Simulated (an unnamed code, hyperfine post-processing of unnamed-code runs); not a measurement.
# LiMnP2O7: paramagnetic NMR shifts, part 2 of 2

Wanted: contact shifts and dipolar anisotropies of 7Li, 31P and 17O in paramagnetic LiMnP2O7 at 340 K.

DFT, PBEsol+U, plane-wave PAW, default files, collinear spin, scalar-relativistic.

So far: The starting structure; Saturated spin state.

### Step 3. Spin flips

Above the ordering point the moments are not free: their couplings set the Weiss constant, which scales every shift. Reversing one ion measures these couplings, and shows at once how much of each shift that ion sends.

Contents of input.yaml:

```yaml
crystal:
  lattice:
    - [9.1840937, 0.0, 0.0]
    - [-1.01102366, 5.20735856, 0.0]
    - [-1.00679802, -1.17250635, 5.07587485]
  atoms:
    - { symbol: Mn, position: [5.62239e-05, 0.8708938212, 0.1290439038], spin: -3.4 }
    - { symbol: Mn, position: [0.5000562239, 0.8708938212, 0.1290439038], spin: 3.4 }
    - { symbol: P, position: [0.2044299685, 0.7367700267, 0.6622314334] }
    - { symbol: P, position: [0.7044299685, 0.7367700267, 0.6622314334] }
    - { symbol: P, position: [0.2955789217, 0.3378277466, 0.2633663338] }
    - { symbol: P, position: [0.7955789217, 0.3378277466, 0.2633663338] }
    - { symbol: O, position: [0.1346158213, 0.8738729976, 0.4550630289] }
    - { symbol: O, position: [0.6346158213, 0.8738729976, 0.4550630289] }
    - { symbol: O, position: [0.3652671068, 0.5451742431, 0.1261697405] }
    - { symbol: O, position: [0.8652671068, 0.5451742431, 0.1261697405] }
    - { symbol: O, position: [0.358284684, 0.923800985, 0.8240911338] }
    - { symbol: O, position: [0.858284684, 0.923800985, 0.8240911338] }
    - { symbol: O, position: [0.1417801195, 0.1757776656, 0.0762660124] }
    - { symbol: O, position: [0.6417801195, 0.1757776656, 0.0762660124] }
    - { symbol: O, position: [0.4036718859, 0.175745899, 0.3625283398] }
    - { symbol: O, position: [0.9036718859, 0.175745899, 0.3625283398] }
    - { symbol: O, position: [0.0963228759, 0.6374178127, 0.8244126585] }
    - { symbol: O, position: [0.5963228759, 0.6374178127, 0.8244126585] }
    - { symbol: O, position: [0.249909564, 0.4771194318, 0.5228102163] }
    - { symbol: O, position: [0.749909564, 0.4771194318, 0.5228102163] }
    - { symbol: Li, position: [0.5000828286, 0.2507473706, 0.7488681988] }
    - { symbol: Li, position: [1.0000828286, 0.2507473706, 0.7488681988] }
magnetization:
  spin_polarized: true
kpoints:
  mp_grid: { grid: [3, 5, 5] }
scf:
  lower_state_search: "off"
  occupations: { method: fermi_dirac, width: 0.02 }
hamiltonian:
  xc: pbesol
  hubbard: [{ species: Mn, l: d, u_eff: 3.9 }]
output:
  efg:
    contact_densities: true
    quadrupole_moments_barn: { Mn: 0.33, O: -0.02558, Li: -0.0401 }
  forces: false
```

The run is started by

```bash
$ dft run input.yaml --threads 4 --pin off --max-ram 16384MiB --backend cpu --events-out ev --progress --plain --runs-dir out
```

Output:

```text
[a pick of lines, long numbers rounded; other set-up, energy and force rows are left out]
[...]
atom   1  Mn V_zz =    -4.187554   η = 0.0869   by run symmetry: allowed   C_q = -33.4140 MHz
[...]
atom   2  Mn V_zz =    -4.187554   η = 0.0869   by run symmetry: allowed   C_q = -33.4140 MHz
[...]
atom   3  P  V_zz =    +5.282499   η = 0.4444   by run symmetry: allowed
[...]
atom   4  P  V_zz =    +5.282499   η = 0.4444   by run symmetry: allowed
[...]
atom   5  P  V_zz =    +5.273078   η = 0.4496   by run symmetry: allowed
[...]
atom   6  P  V_zz =    +5.273078   η = 0.4496   by run symmetry: allowed
[...]
atom   7  O  V_zz =   +11.543685   η = 0.2817   by run symmetry: allowed   C_q = -7.1400 MHz
[...]
atom   8  O  V_zz =   +11.543685   η = 0.2817   by run symmetry: allowed   C_q = -7.1400 MHz
[...]
atom   9  O  V_zz =   +11.538242   η = 0.2804   by run symmetry: allowed   C_q = -7.1367 MHz
[...]
atom  12  O  V_zz =   +10.067584   η = 0.6405   by run symmetry: allowed   C_q = -6.2270 MHz
[...]
atom  13  O  V_zz =   +10.067157   η = 0.6433   by run symmetry: allowed   C_q = -6.2268 MHz
[...]
atom  14  O  V_zz =   +10.067157   η = 0.6433   by run symmetry: allowed   C_q = -6.2268 MHz
[...]
atom  15  O  V_zz =    +9.154189   η = 0.3632   by run symmetry: allowed   C_q = -5.6621 MHz
[...]
atom  16  O  V_zz =    +9.154189   η = 0.3632   by run symmetry: allowed   C_q = -5.6621 MHz
[...]
atom  17  O  V_zz =    +9.154601   η = 0.3649   by run symmetry: allowed   C_q = -5.6623 MHz
[...]
atom  18  O  V_zz =    +9.154601   η = 0.3649   by run symmetry: allowed   C_q = -5.6623 MHz
[...]
atom  19  O  V_zz =   +14.172594   η = 0.2877   by run symmetry: allowed   C_q = -8.7661 MHz
[...]
atom  20  O  V_zz =   +14.172594   η = 0.2877   by run symmetry: allowed   C_q = -8.7661 MHz
[...]
atom  21  Li V_zz =    +0.248873   η = 0.2579   by run symmetry: allowed   C_q = -0.2413 MHz
[...]
atom  22  Li V_zz =    +0.248873   η = 0.2579   by run symmetry: allowed   C_q = -0.2413 MHz
[...]
Occupation matrices written to <dir>
```

Elapsed: 42 s, on 4 threads of Arm Neoverse V1, shared host; peak memory 1.8 GiB; 2.8 min of CPU time.

The parallel state has -18964.3004 eV at zero smearing. Each flip reverses one ion with all its periodic images. It gives an energy and, by half the change of the contact field, the share of that set of ions in each shift at 340 K (ppm; atoms of one site can get unlike shares):

```csv
atom reversed,energy (eV),change (meV),Li,P,O(1),O(2),O(3),O(4),O(5)
Mn1,-18964.2874,12.9,2.5 / 239,3310 / 3330 / 4880 / 4910,-3360 / -3290 / -110 / -91,346 / 1870,338 / 1790,145 / 146 / 16200,2240 / 2250
```

In mean-field theory Θ = ΔE (S + 1) / (6 S k_B): Θ = 38 K. Couplings between an ion and its own images are missing, and in this cell images lie no farther than 1.2 times the shortest distance between magnetic ions, so couplings that may matter are lost and this Θ is not relied on. Θ = 0 is used for the shifts.

### Step 4. Cost against result

Spin transfer to the ligands hangs on how far the functional delocalises the open shell, so other levels show how much the fields depend on it.

Contact fields (T) with all moments parallel; times on 4 threads of Arm Neoverse V1, shared host. Each level takes the cutoff that its files ask for.

```csv
level,moment (μB),time,Li,P,O(1),O(2),O(3),O(4)
PBEsol +U Mn 3.9 eV,8.00,1.8 min,0.0611,2.08,-0.856,0.561,0.539,4.13
r2SCAN +U Mn 1 eV,8.00,3.1 min,0.0555,2.23,0.247,1.07,1.05,5.10
PBEsol,8.00,80 s,0.0713,2.57,0.270,1.22,1.20,5.09
```

### Step 5. Shifts at temperature

The shift is δ = B · g μB (S + 1) / (3 k_B (T − Θ)) with g = 2; at 340 K and Θ = 0 K one tesla gives 3951 ppm. The anisotropy is a sum over point dipoles on the Mn ions, scaled alike; on atoms bound to Mn, spin in their own p shell adds an anisotropy that this leaves out.

```csv
site,nucleus,δ_iso (ppm),with the calculated Θ,reduced anisotropy (ppm),asymmetry
Li,7Li,241,271,-838,0.07
P,31P,8220,9240,913,0.93
O(1),17O,-3380,-3800,4070,0.16
O(2),17O,2220,2490,3670,0.17
O(3),17O,2130,2390,3680,0.17
O(4),17O,16300,18300,2100,0.16
O(5),17O,4490,5050,505,0.48
```

The reduced anisotropy is δ_zz − δ_iso, with zz the principal value farthest from δ_iso. The Weiss constant adds its own doubt: exchange couplings from semilocal functionals with a U can miss even their sign, and a Θ lower by 100 K would lower every shift by 23 %.

7Li MAS at 9.4 T (155.6 MHz), 20 kHz, 340 K; contact and dipolar shift alone, no orbital or quadrupolar part; lines under 1.5 % of the strongest are left out. NMR lines, with heights relative to the strongest:

```csv
position (ppm),label,intensity
-658.7,Li -7,4.3
-530.1,Li -6,12
-401.5,Li -5,22
-273.0,Li -4,36
-144.4,Li -3,23
-15.8,Li -2,37
112.8,Li -1,26
241.3,Li centre,29
369.9,Li +1,57
498.5,Li +2,100
627.0,Li +3,66
755.6,Li +4,15
884.2,Li +5,3.3
```

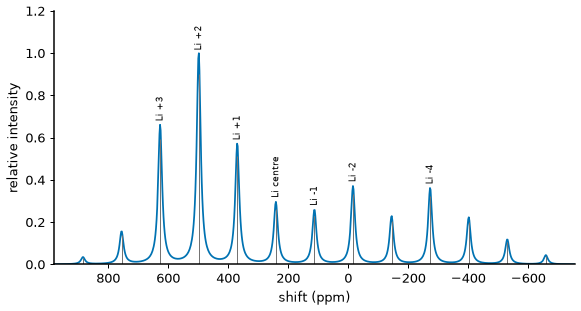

The NMR spectrum, broadened with Lorentzians of width 16 ppm; bars mark the lines.

31P MAS at 9.4 T (162.2 MHz), 20 kHz, 340 K; contact and dipolar shift alone, no orbital or quadrupolar part; lines under 1.5 % of the strongest are left out. Lines of the NMR spectrum (strongest = 100):

```csv
position (ppm),label,intensity
7109.6,P -9,1.8
7232.9,P -8,6.0
7356.2,P -7,17
7479.6,P -6,37
7602.9,P -5,60
7726.2,P -4,70
7849.6,P -3,47
7972.9,P -2,72
8096.2,P -1,96
8219.5,P centre,100
8342.9,P +1,87
8466.2,P +2,62
8589.5,P +3,44
8712.9,P +4,65
8836.2,P +5,59
8959.5,P +6,41
9082.9,P +7,20
9206.2,P +8,7.7
9329.5,P +9,2.4
```

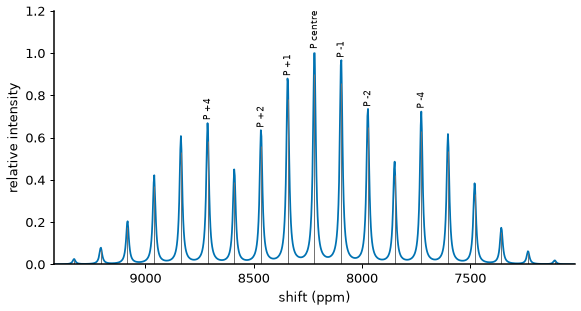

The NMR spectrum, broadened with Lorentzians of width 15 ppm; bars mark the lines.

### Step 6. Outcome

```yaml
spin_of_mn: 2.00
weiss_constant_mean_field_rough_not_used: 38 K
7li_contact_shift_at_340_k_theta_0_k: 241 ppm
31p_contact_shift_at_340_k_theta_0_k: 8220 ppm
17o_contact_shift_at_340_k_theta_0_k: -3380, 2220, 2130, 16300, 4490 ppm
```

**Reading.** At 340 K the Mn moments shift 7Li on Li by 241 ppm, 31P on P by 8220 ppm, 17O on O(1) by -3380 ppm, 17O on O(2) by 2220 ppm, 17O on O(3) by 2130 ppm and 17O on O(4) by 16300 ppm, scaled with a pure Curie law. No measured Weiss constant is at hand, and the one from single flips is too rough to scale with, so the shifts are given for a pure Curie law; each 30 K of Θ would move them by about 9 %. The calculated Θ of 38 K would multiply them by 1.12. Over the levels shown that keep the moment, the field at Li runs from 0.0555 T (r2SCAN +U Mn 1 eV) to 0.0713 T (PBEsol); among the sites in the table it changes sign at O(1). On O(1) the levels differ even in sign, so neither size nor sign of that shift is settled. 1 further run of this session (trial settings, or flips that did not finish) is not shown. All this holds only well above the ordering temperature and the strongest exchange, neither of which is computed. The orbital (chemical) shift and the pseudocontact shift from g anisotropy are not included. For anions bound to the magnetic ion the point-dipole anisotropy lacks the spin in their own p orbitals, and their lines are broad and relax fast. On O(2) and O(3) total and valence fields differ by over a quarter of the total (by up to 0.87 times the total); that core part hangs on the functional and on the program's treatment of the cores, and where it exceeds the total neither size nor sign of the shift is settled. The dipole sum is for a spherical crystallite; bulk susceptibility, which broadens real lines, and quadrupolar couplings are left out.

[Logs are printed without paths, hosts, clocks, repeated set-up lines and the standing remarks that a program may print on its own settings, such as how far it seeks lower states.]

[Hosts, paths, dates, database ids (printed as entryN), source tags and the programs' standing remarks are cut or masked in the printed files.]
